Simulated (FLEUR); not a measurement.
**A series of single points on SbAs**

System: SbAs (R3m, 2 atoms in the cell).
Method: Kohn-Sham DFT of a periodic cell, PBE, all-electron, no spin polarisation (FLEUR MaX-R8.1 (later development tree)).

The 7 runs differ only in the geometry, by an even scaling of the cell at fixed fractional positions. The structure derives from a Materials Project entry.

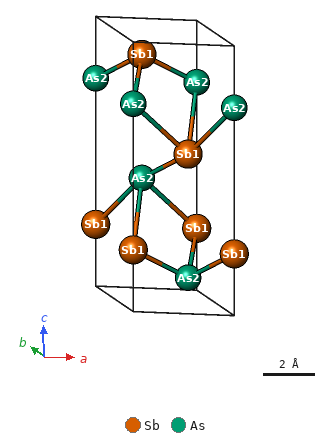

Figure 1. The structure of run 4 (ball-and-stick view of the cell 3 times as large as that of the calculation, set on its symmetry axes, seen slightly off an axis; atoms are numbered from 1 in the order of the input).

**Input of run 4**
```
<?xml version="1.0" encoding="UTF-8" standalone="no"?>
<fleurInput fleurInputVersion="0.39">
   <comment>
      SbAs                                                                                                
   </comment>
   <calculationSetup>
      <cutoffs Kmax="4.36" Gmax="13.5" GmaxXC="13.5" numbands="0"/>
      <scfLoop itmax="60" minDistance="0.00001" maxIterBroyd="15" imix="Anderson" alpha="0.05" precondParam="0.0" spinf="2.0" sdNocoIR="T"/>
      <coreElectrons ctail="T" frcor="F" kcrel="0" coretail_lmax="0"/>
      <xcFunctional name="pbe" relativisticCorrections="F"/>
      <magnetism jspins="1"/>
      <soc l_soc="F" theta="0.0" phi="0.0" spav="F"/>
      <expertModes spex="0" secvar="F"/>
      <geometryOptimization l_f="T" forcealpha="1.0" forcemix="BFGS" epsdisp="0.0005" epsforce="0.0002"/>
      <ldaU l_linMix="F" mixParam="0.05" spinf="1.0"/>
   </calculationSetup>
   <cell>
      <bzIntegration valenceElectrons="42.0" mode="hist" fermiSmearingEnergy="0.00183747">
         <kPointListSelection listName="default-1"/>
         <!-- k-points included here -->
         <xi:include xmlns:xi="http://www.w3.org/2001/XInclude" href="kpts.xml"> </xi:include>
      </bzIntegration>
      <!-- symmetry operations included here -->
      <xi:include xmlns:xi="http://www.w3.org/2001/XInclude" href="sym.xml"> </xi:include>
      <bulkLattice scale="1.0">
         <bravaisMatrix>
            <row-1>    3.8412729799977785     2.2177599890996036     7.0233453432494493</row-1>
            <row-2>   -3.8412729799977785     2.2177599890996036     7.0233453432494493</row-2>
            <row-3>    0.0000000000000000    -4.4355199780102339     7.0233453432494493</row-3>
         </bravaisMatrix>
      </bulkLattice>
   </cell>
   <atomSpecies>
      <species name="Antimony (Sb)" element="Sb" atomicNumber="51">
         <mtSphere radius="2.38" gridPoints="813" logIncrement="0.016"/>
         <atomicCutoffs lmax="10" lnonsphr="8"/>
         <electronConfig flipSpins="F">
            <coreConfig>(1s1/2) (2s1/2) (2p1/2) (2p3/2) (3s1/2) (3p1/2) (3p3/2) (4s1/2) (3d3/2) (3d5/2)</coreConfig>
            <valenceConfig>(4p1/2) (4p3/2) (5s1/2) (4d3/2) (4d5/2) (5p1/2) (5p3/2)</valenceConfig>
            <stateOccupation state="(5p1/2)" spinUp="0.500000" spinDown="0.500000"/>
            <stateOccupation state="(5p3/2)" spinUp="1.000000" spinDown="1.000000"/>
         </electronConfig>
         <energyParameters s="5" p="5" d="5" f="4"/>
         <lo type="SCLO" l="1" n="4" eDeriv="0"/>
         <lo type="SCLO" l="1" n="4" eDeriv="1"/>
         <lo type="SCLO" l="2" n="4" eDeriv="0"/>
         <lo type="SCLO" l="2" n="4" eDeriv="1"/>
         <lo type="SCLO" l="0" n="5" eDeriv="2"/>
         <lo type="SCLO" l="3" n="4" eDeriv="2"/>
      </species>
      <species name="Arsenic (As)" element="As" atomicNumber="33">
         <mtSphere radius="2.25" gridPoints="767" logIncrement="0.016"/>
         <atomicCutoffs lmax="9" lnonsphr="7"/>
         <electronConfig flipSpins="F">
            <coreConfig>(1s1/2) (2s1/2) (2p1/2) (2p3/2) (3s1/2)</coreConfig>
            <valenceConfig>(3p1/2) (3p3/2) (4s1/2) (3d3/2) (3d5/2) (4p1/2) (4p3/2)</valenceConfig>
            <stateOccupation state="(4p1/2)" spinUp="0.500000" spinDown="0.500000"/>
            <stateOccupation state="(4p3/2)" spinUp="1.000000" spinDown="1.000000"/>
         </electronConfig>
         <energyParameters s="4" p="4" d="3" f="4"/>
         <lo type="SCLO" l="1" n="3" eDeriv="0"/>
         <lo type="SCLO" l="1" n="3" eDeriv="1"/>
         <lo type="HELO" l="2" n="4" eDeriv="0"/>
         <lo type="HELO" l="2" n="4" eDeriv="1"/>
         <lo type="SCLO" l="0" n="4" eDeriv="2"/>
         <lo type="SCLO" l="3" n="4" eDeriv="2"/>
      </species>
   </atomSpecies>
   <atomGroups>
      <atomGroup species="Antimony (Sb)">
         <relPos label="                   1">-.2290984100 -.2290984100 -.2290984100</relPos>
         <force calculate="T" relaxXYZ="TTT"/>
      </atomGroup>
      <atomGroup species="Arsenic (As)">
         <relPos label="                   2">.2291004100 .2291004100 .2291004100</relPos>
         <force calculate="T" relaxXYZ="TTT"/>
      </atomGroup>
   </atomGroups>
   <output dos="F" band="F" slice="F">
      <checks vchk="F" cdinf="F"/>
      <bandDOS minEnergy="-.5*Htr" maxEnergy="0.5*Htr" sigma="0.015" storeEVData="T"/>
      <vacuumDOS vacdos="F" integ="F" star="F" nstars="0" locx1="0.0" locy1="0.0" locx2="0.0" locy2="0.0" nstm="0" tworkf="0.0"/>
      <unfoldingBand unfoldBand="F" supercellX="1" supercellY="1" supercellZ="1"/>
      <plotting iplot="0" polar="F">
         <plot TwoD="T" vec1="  1.0  0.0  0.0" vec2="  0.0  1.0  0.0" vec3="  0.0  0.0  1.0" zero="  0.0  0.0  0.0" file="plot"/>
      </plotting>
      <chargeDensitySlicing numkpt="0" minEigenval="0.0" maxEigenval="0.0" nnne="0" pallst="F"/>
      <specialOutput eonly="F"/>
      <moessbauerParams electricFieldGradient="T" isomerShift="T" coreHyperfine="T" valenceHyperfine="T"/>
      <magneticCircularDichroism mcd="F" energyLo="-10.0" energyUp="0.0"/>
   </output>
  <!-- We include the file relax.xml here to enable relaxations (see documentation) -->
  <xi:include xmlns:xi="http://www.w3.org/2001/XInclude" href="relax.xml"> <xi:fallback/> </xi:include>
</fleurInput>
```

Command:
```bash
inpgen -f crystal.txt -profile fastHighL; fleur_MPI
```

Run 3 has the same physical settings and fractional positions; its lattice vectors (Å) are:
```
   2.019071    1.165711    3.691650
  -2.019071    1.165711    3.691650
   0.000000   -2.331423    3.691650
```

**Results, with one run withheld**

| run | volume per atom (Å³) | free energy per atom, from the lowest run given (meV) |
| --- | --- | --- |
| 1 | 25.003 | 34.25 |
| 2 | 25.535 | 18.41 |
| 3 | 26.067 | ? |
| 4 | 26.599 | 1.78 |
| 5 | 27.131 | 0.00 |
| 6 | 27.663 | 2.05 |
| 7 | 28.194 | 7.51 |

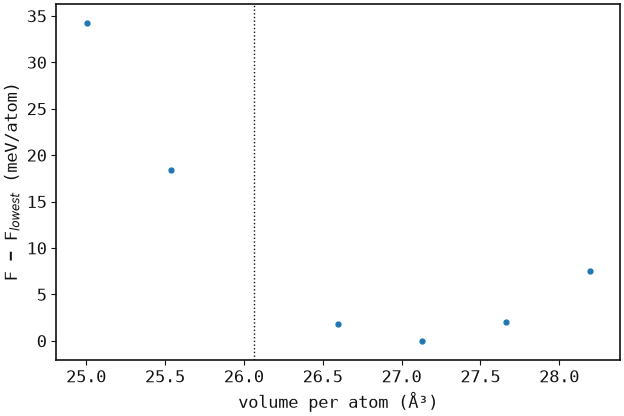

Figure 2. Free energy per atom of the runs given; the dotted line marks run 3.

Fit the runs given and predict run 3.

A cubic polynomial in V^(−2/3) (the Birch–Murnaghan form), fitted to the 6 runs given, misses them by at most 0.01 meV per atom. With x = V^(−2/3) − 0.11209 Å⁻², it reads F = 1.4475 + 2295 x + 9.1193e+05 x² + 8.1356e+05 x³ (meV per atom). At run 3 it gives 7.76 meV per atom, and the run itself gives 7.75. The fit has its minimum at 27.103 Å³ per atom, where V d²F/dV² gives 58.7 GPa. Cell shape and fractional positions are held, so this is the stiffness under even scaling; the relaxed bulk modulus wasn't computed.

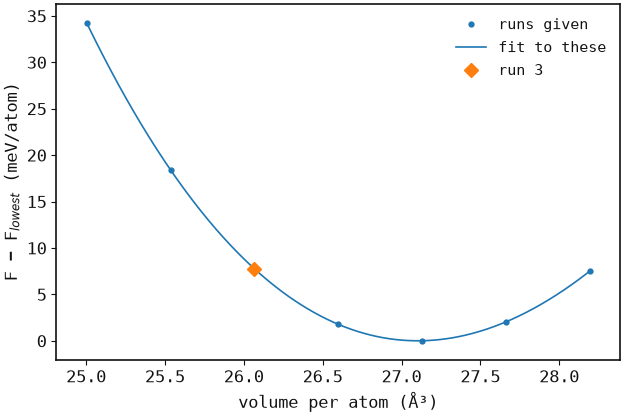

Figure 3. The fit and the withheld run.

**Output (run 3)**
```
Welcome to FLEUR        (www.flapw.de)
      MaX-Release 8.1          (www.max-centre.eu)

 ========== k-point set info ==========
 Selected k-point list: default-1
 k-point list type: mesh
 8 x 8 x 8
 Number of k points: 65

 ------------Calculation Setup---------------------------
 Number of MPI-tasks      :            1
 Number of PE/node        :            1
 Number of OMP-threads    :            1
 Most efficient MPI parallelization for:
           1           5          13          65
 Additional eigenvalue parallelization possible
 Number of basis functions:          591
 Approximate size of matrices (H+S) per k-point:         0.010 GB
 --------------------------------------------------------

 Iteration:     1   Distance:       5.32583315 me/bohr^3

 Iteration:     2   Distance:       4.93920732 me/bohr^3

 Iteration:     3   Distance:       2.41794295 me/bohr^3

 Iteration:     4   Distance:       0.86621536 me/bohr^3

 Iteration:     5   Distance:       0.72038828 me/bohr^3

 Iteration:     6   Distance:       0.11349646 me/bohr^3

 Iteration:     7   Distance:       0.08467544 me/bohr^3

 Iteration:     8   Distance:       0.02873434 me/bohr^3

 Iteration:     9   Distance:       0.00583637 me/bohr^3

 Iteration:    10   Distance:       0.00569603 me/bohr^3

 Iteration:    11   Distance:       0.00062520 me/bohr^3

 Iteration:    12   Distance:       0.00015943 me/bohr^3

 Iteration:    13   Distance:       0.00012384 me/bohr^3

 Iteration:    14   Distance:       0.00002857 me/bohr^3

 Iteration:    15   Distance:       0.00000764 me/bohr^3

 ********************************************************************
 Run finished successfully
 Stop message:
   all done
 ********************************************************************
```

Wall times with 2 atoms in the input: PBE equation of state (6 runs), 3.4 to 4.6 min each; PBE single point, 5.8 min. They ran on one thread of Arm Neoverse V1. Each time covers all that its run computed. The hosts were shared with other jobs, which can slow a run.
